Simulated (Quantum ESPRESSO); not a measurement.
## Workfunction calculation, with input and output: Mo$_{4}$H$_{2}$S$_{8}$O (part 1 of 2)

System: Mo$_{4}$H$_{2}$S$_{8}$O (slab, 15 atoms in the cell).
Method: Kohn-Sham DFT of a periodic cell, PBE with D2, GBRV 1.5 PBE, no spin polarisation (Quantum ESPRESSO 7.5).

The structure derives from an entry of the Crystallography Open Database.

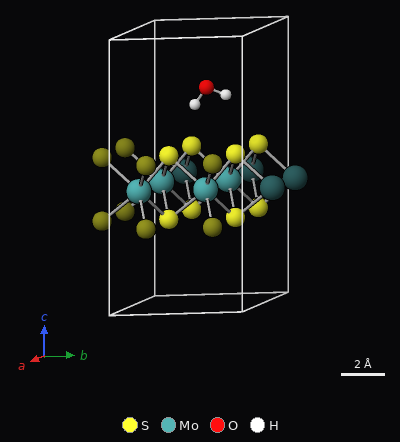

Figure 1. The structure as given in the input (ball-and-stick view of the cell of the calculation, with the vacuum cut short, seen slightly off an axis; neighbours outside the cell are drawn fainter). An atom can appear more than once, as a periodic image. Near neighbours in the periodic cell (some may lie outside the picture): S has 3 Mo at 2.36 Å; Mo has 6 S at 2.36 Å; O has 2 H at 0.98 Å; H has 1 O at 0.98 Å.

### Input
```
&CONTROL
  calculation = 'scf'
  prefix = 'pwscf'
  outdir = './tmp'
  pseudo_dir = './pseudo'
  tprnfor = .true.
  disk_io = 'low'
  tefield = .true.
  dipfield = .true.
/
&SYSTEM
  ibrav = 0
  celldm(1) = 8
  nat = 15
  ntyp = 4
  ecutwfc = 40
  ecutrho = 200
  nbnd = 72
  occupations = 'smearing'
  smearing = 'fd'
  degauss = 0.00367493
  vdw_corr = 'grimme-d2'
  edir = 3
  emaxpos = 0.9828
  eopreg = 0.0459
  eamp = 0
/
&ELECTRONS
  conv_thr = 1.5d-08
  electron_maxstep = 150
  mixing_beta = 0.3
  mixing_mode = 'local-TF'
  tqr = .true.
/
ATOMIC_SPECIES
S     32.0600 s_pbe_v1.4.uspp.F.UPF
Mo    95.9500 mo_pbe_v1.uspp.F.UPF
O     15.9990 o_pbe_v1.2.uspp.F.UPF
H      1.0080 h_pbe_v1.4.uspp.F.UPF
CELL_PARAMETERS alat
  1.4943012701513  -0.0000000000000   0.0000000000000
 -0.7471506351111   1.2941028608714   0.0000000000000
  0.0000000000000   0.0000000000000   5.1435022418679
ATOMIC_POSITIONS crystal
S      0.6666666800    0.3333332800    0.3674006600
S      0.6666665800    0.8333332800    0.3674006600
S      0.1666666400    0.3333332800    0.3674006600
S      0.1666667000    0.8333332800    0.3674006600
Mo     0.3333333100    0.1666667300    0.4363825700
Mo     0.3333333700    0.6666667300    0.4363825700
Mo     0.8333333500    0.1666667300    0.4363825700
Mo     0.8333334100    0.6666667300    0.4363825700
S      0.6666666800    0.3333332800    0.5053363300
S      0.6666665800    0.8333332800    0.5053363300
S      0.1666666400    0.3333332800    0.5053363300
S      0.1666667000    0.8333332800    0.5053363300
O      0.4811174000    0.5520657400    0.6441895300
H      0.5430015900    0.7189425700    0.6292752200
H      0.4603553400    0.4580569700    0.6066595000
K_POINTS automatic
3 3 1 0 0 0
```

### File pp_density.in
```
&INPUTPP
  prefix = 'pwscf'
  outdir = './tmp'
  filplot = 'density.dat'
  plot_num = 0
/
&PLOT
  nfile = 1
  filepp(1) = 'density.dat'
  iflag = 3
  output_format = 6
  fileout = 'density.cube'
/
```

### File pp_potential.in
```
&INPUTPP
  prefix = 'pwscf'
  outdir = './tmp'
  filplot = 'potential.dat'
  plot_num = 11
/
&PLOT
  nfile = 1
  filepp(1) = 'potential.dat'
  iflag = 3
  output_format = 6
  fileout = 'potential.cube'
/
```

Run on 4 threads of Intel Xeon @ 2.70GHz, 189 GiB of memory available, shared host.

Launched with:
```bash
OMP_NUM_THREADS=1 mpirun -n 4 pw.x -in pw.in > pw.out
OMP_NUM_THREADS=1 mpirun -n 1 pp.x -in pp_density.in > pp_density.out
OMP_NUM_THREADS=1 mpirun -n 1 pp.x -in pp_potential.in > pp_potential.out
```

### Log
```
This program is part of the open-source Quantum ESPRESSO suite
     for quantum simulation of materials; please cite
         "P. Giannozzi et al., J. Phys.:Condens. Matter 21 395502 (2009);
         "P. Giannozzi et al., J. Phys.:Condens. Matter 29 465901 (2017);
         "P. Giannozzi et al., J. Chem. Phys. 152 154105 (2020);
          URL
     in publications or presentations arising from this work. More details at

     Presently no symmetry can be used with electric field

     Subspace diagonalization in iterative solution of the eigenvalue problem:
     a serial algorithm will be used

     --------------------
     sticks:   dense  smooth     PW     G-vecs:    dense   smooth      PW
     Min         488     393    108                60757    43499    6380
     Max         490     394    109                60768    43504    6393
     Sum        1957    1573    433               243053   174009   25539

     Using Slab Decomposition

     bravais-lattice index     =            0
     lattice parameter (alat)  =       8.0000  a.u.
     unit-cell volume          =    5092.5565 (a.u.)^3
     number of atoms/cell      =           15
     number of atomic types    =            4
     number of electrons       =       112.00
     number of Kohn-Sham states=           72
     kinetic-energy cutoff     =      40.0000  Ry
     charge density cutoff     =     200.0000  Ry
     scf convergence threshold =      1.5E-08
     mixing beta               =       0.3000
     number of iterations used =            8  local-TF  mixing
     Exchange-correlation=  SLA  PW   PBX  PBC
                           (   1   4   3   4   0   0   0)

     celldm(1)=   8.000000  celldm(2)=   0.000000  celldm(3)=   0.000000
     celldm(4)=   0.000000  celldm(5)=   0.000000  celldm(6)=   0.000000

     crystal axes: (cart. coord. in units of alat)
               a(1) = (   1.494301  -0.000000   0.000000 )
               a(2) = (  -0.747151   1.294103   0.000000 )
               a(3) = (   0.000000   0.000000   5.143502 )

     reciprocal axes: (cart. coord. in units 2 pi/alat)
               b(1) = (  0.669209  0.386368 -0.000000 )
               b(2) = (  0.000000  0.772736 -0.000000 )
               b(3) = ( -0.000000 -0.000000  0.194420 )

     PseudoPot. # 1 for S  read from file:
     s_pbe_v1.4.uspp.F.UPF
     Pseudo is Ultrasoft + core correction, Zval =  6.0
     Generated by new atomic code, or converted to UPF format
     Using radial grid of  907 points,  6 beta functions with:
                l(1) =   0
                l(2) =   0
                l(3) =   1
                l(4) =   1
                l(5) =   2
                l(6) =   2
     Q(r) pseudized with  8 coefficients,  rinner =    1.300   1.300   1.300
                                                       1.300   1.300

     PseudoPot. # 2 for Mo read from file:
     mo_pbe_v1.uspp.F.UPF
     Pseudo is Ultrasoft + core correction, Zval = 14.0
     Generated by new atomic code, or converted to UPF format
     Using radial grid of  889 points,  6 beta functions with:
                l(1) =   0
                l(2) =   0
                l(3) =   1
                l(4) =   1
                l(5) =   2
                l(6) =   2
     Q(r) pseudized with  6 coefficients,  rinner =    1.000   1.000   1.000
                                                       1.000   1.000

     PseudoPot. # 3 for O  read from file:
     o_pbe_v1.2.uspp.F.UPF
     Pseudo is Ultrasoft + core correction, Zval =  6.0
     Generated by new atomic code, or converted to UPF format
     Using radial grid of  737 points,  5 beta functions with:
                l(1) =   0
                l(2) =   0
                l(3) =   1
                l(4) =   1
                l(5) =   2
     Q(r) pseudized with  8 coefficients,  rinner =    0.900   0.900   0.900
                                                       0.900   0.900

     PseudoPot. # 4 for H  read from file:
     h_pbe_v1.4.uspp.F.UPF
     Pseudo is Ultrasoft, Zval =  1.0
     Generated by new atomic code, or converted to UPF format
     Using radial grid of  615 points,  2 beta functions with:
                l(1) =   0
                l(2) =   0
     Q(r) pseudized with  8 coefficients,  rinner =    0.700

     atomic species   valence    mass     pseudopotential
     S                 6.00    32.06000     S ( 1.00)
     Mo               14.00    95.95000     Mo( 1.00)
     O                 6.00    15.99900     O ( 1.00)
     H                 1.00     1.00800     H ( 1.00)

     No symmetry found

   Cartesian axes

     site n.     atom                  positions (alat units)
         1        S      tau(   1) = (   0.7471507   0.4313676   1.8897261  )
         2        S      tau(   2) = (   0.3735752   1.0784190   1.8897261  )
         3        S      tau(   3) = (  -0.0000000   0.4313676   1.8897261  )
         4        S      tau(   4) = (  -0.3735752   1.0784190   1.8897261  )
         5        Mo     tau(   5) = (   0.3735752   0.2156839   2.2445347  )
         6        Mo     tau(   6) = (   0.0000000   0.8627353   2.2445347  )
         7        Mo     tau(   7) = (   1.1207259   0.2156839   2.2445347  )
         8        Mo     tau(   8) = (   0.7471507   0.8627353   2.2445347  )
         9        S      tau(   9) = (   0.7471507   0.4313676   2.5991985  )
        10        S      tau(  10) = (   0.3735752   1.0784190   2.5991985  )
        11        S      tau(  11) = (  -0.0000000   0.4313676   2.5991985  )
        12        S      tau(  12) = (  -0.3735752   1.0784190   2.5991985  )
        13        O      tau(  13) = (   0.3064581   0.7144299   3.3133903  )
        14        H      tau(  14) = (   0.2742496   0.9303856   3.2366785  )
        15        H      tau(  15) = (   0.3456720   0.5927728   3.1203545  )

     -------------------------------------------------
     Parameters for Dispersion (Grimme-D2) Correction:
     -------------------------------------------------
       atom      VdW radius       C_6

        S          3.180        193.230
        Mo         3.097        855.833
        O          2.536         24.284
        H          1.892          4.857

     number of k points=     5  Fermi-Dirac smearing, width (Ry)=  0.0037
                       cart. coord. in units 2pi/alat
        k(    1) = (   0.0000000   0.0000000   0.0000000), wk =   0.2222222
        k(    2) = (   0.0000000   0.2575787   0.0000000), wk =   0.4444444
        k(    3) = (   0.2230697   0.1287894   0.0000000), wk =   0.4444444
        k(    4) = (   0.2230697   0.3863681   0.0000000), wk =   0.4444444
        k(    5) = (   0.2230697  -0.1287894   0.0000000), wk =   0.4444444

     Dense  grid:   243053 G-vectors     FFT dimensions: (  54,  54, 192)

     Smooth grid:   174009 G-vectors     FFT dimensions: (  50,  50, 180)
     Real space treatment of Q(r)

     Initializing real-space augmentation for DENSE grid
     Message from routine real_space_q:
     integrated real space q too different from target q
     Largest difference:   0.001596 for atom type # 3

     Initial potential from superposition of free atoms

     starting charge     111.9954, renormalised to     112.0000

     negative rho (up, down):  1.032E-02 0.000E+00

     Adding external electric field

     Computed dipole along edir(3) :
        Dipole               -0.0025 Ry au,         -0.0065 Debye
        Dipole field         -0.0000 Ry au,

        Potential amp.        0.0005 Ry
        Total length         39.2593 bohr

     Starting wfcs are   90 randomized atomic wfcs

     Self-consistent Calculation

     iteration #  1     ecut=    40.00 Ry     beta= 0.30
     Davidson diagonalization with overlap
     ethr =  1.00E-02,  avg # of iterations =  2.4

     Threshold (ethr) on eigenvalues was too large:
     Diagonalizing with lowered threshold

     Davidson diagonalization with overlap
     ethr =  7.11E-04,  avg # of iterations =  2.0

     negative rho (up, down):  6.595E-03 0.000E+00

     Adding external electric field

     Computed dipole along edir(3) :
        Dipole               -0.0149 Ry au,         -0.0379 Debye
        Dipole field         -0.0000 Ry au,

        Potential amp.        0.0029 Ry
        Total length         39.2593 bohr

     total energy              =    -785.88747329 Ry
     estimated scf accuracy    <       0.87977825 Ry

     iteration #  2     ecut=    40.00 Ry     beta= 0.30
     Davidson diagonalization with overlap
     ethr =  7.86E-04,  avg # of iterations =  2.0

     negative rho (up, down):  2.446E-03 0.000E+00

     Adding external electric field

     Computed dipole along edir(3) :
        Dipole               -0.0708 Ry au,         -0.1799 Debye
        Dipole field         -0.0002 Ry au,

        Potential amp.        0.0137 Ry
        Total length         39.2593 bohr

     total energy              =    -785.69060871 Ry
     estimated scf accuracy    <       0.54333796 Ry

     iteration #  3     ecut=    40.00 Ry     beta= 0.30
     Davidson diagonalization with overlap
     ethr =  4.85E-04,  avg # of iterations =  3.0

     negative rho (up, down):  2.511E-03 0.000E+00

     Adding external electric field

     Computed dipole along edir(3) :
        Dipole               -0.1321 Ry au,         -0.3358 Debye
        Dipole field         -0.0003 Ry au,

        Potential amp.        0.0256 Ry
        Total length         39.2593 bohr

     total energy              =    -785.74735143 Ry
     estimated scf accuracy    <       0.09032116 Ry

     iteration #  4     ecut=    40.00 Ry     beta= 0.30
     Davidson diagonalization with overlap
     ethr =  8.06E-05,  avg # of iterations =  3.0

     negative rho (up, down):  2.442E-03 0.000E+00

     Adding external electric field

     Computed dipole along edir(3) :
        Dipole               -0.2121 Ry au,         -0.5391 Debye
        Dipole field         -0.0005 Ry au,

        Potential amp.        0.0411 Ry
        Total length         39.2593 bohr

     total energy              =    -785.74216371 Ry
     estimated scf accuracy    <       0.03791161 Ry

     iteration #  5     ecut=    40.00 Ry     beta= 0.30
     Davidson diagonalization with overlap
     ethr =  3.38E-05,  avg # of iterations =  2.0

     negative rho (up, down):  2.366E-03 0.000E+00

     Adding external electric field

     Computed dipole along edir(3) :
        Dipole               -0.3666 Ry au,         -0.9317 Debye
        Dipole field         -0.0009 Ry au,

        Potential amp.        0.0710 Ry
        Total length         39.2593 bohr

     total energy              =    -785.74540144 Ry
     estimated scf accuracy    <       0.00858309 Ry

     iteration #  6     ecut=    40.00 Ry     beta= 0.30
     Davidson diagonalization with overlap
     ethr =  7.66E-06,  avg # of iterations =  4.0

     negative rho (up, down):  4.246E-03 0.000E+00

     Adding external electric field

     Computed dipole along edir(3) :
        Dipole               -0.4429 Ry au,         -1.1257 Debye
        Dipole field         -0.0011 Ry au,

        Potential amp.        0.0858 Ry
        Total length         39.2593 bohr

     total energy              =    -785.74416654 Ry
     estimated scf accuracy    <       0.01688693 Ry

     iteration #  7     ecut=    40.00 Ry     beta= 0.30
     Davidson diagonalization with overlap
     ethr =  7.66E-06,  avg # of iterations =  3.0

     negative rho (up, down):  3.974E-03 0.000E+00

     Adding external electric field

     Computed dipole along edir(3) :
        Dipole               -0.4788 Ry au,         -1.2171 Debye
        Dipole field         -0.0012 Ry au,

        Potential amp.        0.0928 Ry
        Total length         39.2593 bohr

     total energy              =    -785.74601087 Ry
     estimated scf accuracy    <       0.00197714 Ry

     iteration #  8     ecut=    40.00 Ry     beta= 0.30
     Davidson diagonalization with overlap
     ethr =  1.77E-06,  avg # of iterations =  2.0

     negative rho (up, down):  3.334E-03 0.000E+00

     Adding external electric field

     Computed dipole along edir(3) :
        Dipole               -0.5740 Ry au,         -1.4590 Debye
        Dipole field         -0.0014 Ry au,

        Potential amp.        0.1112 Ry
        Total length         39.2593 bohr

     total energy              =    -785.74601012 Ry
     estimated scf accuracy    <       0.00145160 Ry

     iteration #  9     ecut=    40.00 Ry     beta= 0.30
     Davidson diagonalization with overlap
     ethr =  1.30E-06,  avg # of iterations =  2.0

     negative rho (up, down):  3.762E-03 0.000E+00

     Adding external electric field

     Computed dipole along edir(3) :
        Dipole               -0.6513 Ry au,         -1.6554 Debye
        Dipole field         -0.0016 Ry au,

        Potential amp.        0.1262 Ry
        Total length         39.2593 bohr

     total energy              =    -785.74595458 Ry
     estimated scf accuracy    <       0.00096987 Ry

     iteration # 10     ecut=    40.00 Ry     beta= 0.30
     Davidson diagonalization with overlap
     ethr =  8.66E-07,  avg # of iterations =  2.0

     negative rho (up, down):  3.872E-03 0.000E+00

     Adding external electric field

     Computed dipole along edir(3) :
        Dipole               -0.6677 Ry au,         -1.6972 Debye
        Dipole field         -0.0016 Ry au,

        Potential amp.        0.1294 Ry
        Total length         39.2593 bohr

     total energy              =    -785.74601871 Ry
     estimated scf accuracy    <       0.00098300 Ry

     iteration # 11     ecut=    40.00 Ry     beta= 0.30
     Davidson diagonalization with overlap
     ethr =  8.66E-07,  avg # of iterations =  2.0

     negative rho (up, down):  4.697E-03 0.000E+00

     Adding external electric field

     Computed dipole along edir(3) :
        Dipole               -0.6641 Ry au,         -1.6880 Debye
        Dipole field         -0.0016 Ry au,

        Potential amp.        0.1287 Ry
        Total length         39.2593 bohr

     total energy              =    -785.74604369 Ry
     estimated scf accuracy    <       0.00074936 Ry

     iteration # 12     ecut=    40.00 Ry     beta= 0.30
     Davidson diagonalization with overlap
     ethr =  6.69E-07,  avg # of iterations =  2.0

     negative rho (up, down):  6.705E-03 0.000E+00

     Adding external electric field

     Computed dipole along edir(3) :
        Dipole               -0.6992 Ry au,         -1.7772 Debye
        Dipole field         -0.0017 Ry au,

        Potential amp.        0.1355 Ry
        Total length         39.2593 bohr

     total energy              =    -785.74592179 Ry
     estimated scf accuracy    <       0.00059904 Ry

     iteration # 13     ecut=    40.00 Ry     beta= 0.30
     Davidson diagonalization with overlap
     ethr =  5.35E-07,  avg # of iterations =  3.0

     negative rho (up, down):  6.873E-03 0.000E+00

     Adding external electric field

     Computed dipole along edir(3) :
        Dipole               -0.6874 Ry au,         -1.7471 Debye
        Dipole field         -0.0017 Ry au,

        Potential amp.        0.1332 Ry
        Total length         39.2593 bohr

     total energy              =    -785.74609885 Ry
     estimated scf accuracy    <       0.00040501 Ry

     iteration # 14     ecut=    40.00 Ry     beta= 0.30
     Davidson diagonalization with overlap
     ethr =  3.62E-07,  avg # of iterations =  2.8

     negative rho (up, down):  7.782E-03 0.000E+00

     Adding external electric field

     Computed dipole along edir(3) :
        Dipole               -0.6559 Ry au,         -1.6672 Debye
        Dipole field         -0.0016 Ry au,

        Potential amp.        0.1271 Ry
        Total length         39.2593 bohr

     total energy              =    -785.74607004 Ry
     estimated scf accuracy    <       0.00020596 Ry
```

Time and hardware: the Quantum ESPRESSO run behind this took 2.5 min on 4 MPI ranks of Intel Xeon at 2.7 GHz. The machine was shared with other jobs.
